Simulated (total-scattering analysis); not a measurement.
# A liquid mixture of sulfolane and H₂O: G(r) peak by peak

768 atoms of a liquid mixture of sulfolane and H₂O at 380 K were simulated by classical molecular dynamics, MMFF94 bonds, angles, torsions, charges and radii (Halgren, J. Comput. Chem. 17, 490 (1996)) in harmonic and 12-6 forms; SPC/E water (Berendsen, Grigera and Straatsma, J. Phys. Chem. 91, 6269 (1987)). The density is 1.28 g/cm³, the mean pressure 0.4 GPa at fixed volume. All curves are averages over 8.4 ps.

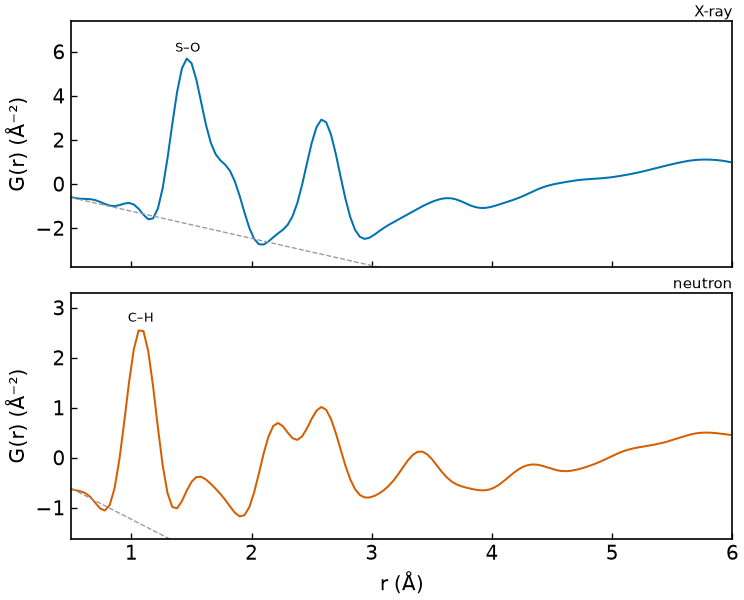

In the X-ray curve the peak at 1.47 Å comes mainly from S–O pairs. In the neutron curve the peak at 1.08 Å comes mainly from C–H pairs. X-rays bring out C–S (17 % of their weight at Q = 0, 1 % for neutrons), neutrons H–H (33 % against 2 %). Hydrogen is taken as deuterium. The dashed line is −4πρ₀r, with 0.0981 atoms per Å³; G(r) runs along it at small r, where there are no pairs. The curves include the broadening of a measurement up to Q = 20 Å⁻¹ with a Lorch window.

The run (LAMMPS, dynamics of 48300 steps in all, H26C12S3O7, 768 atoms) took 2.2 min on 1 thread of Arm Neoverse V2, shared host.

[The MMFF94 radii named for the starting cell were scaled by 0.96; in molecules described by MMFF94, hydrogen bound to N, O or S took a small fixed 12-6 site in their place.]
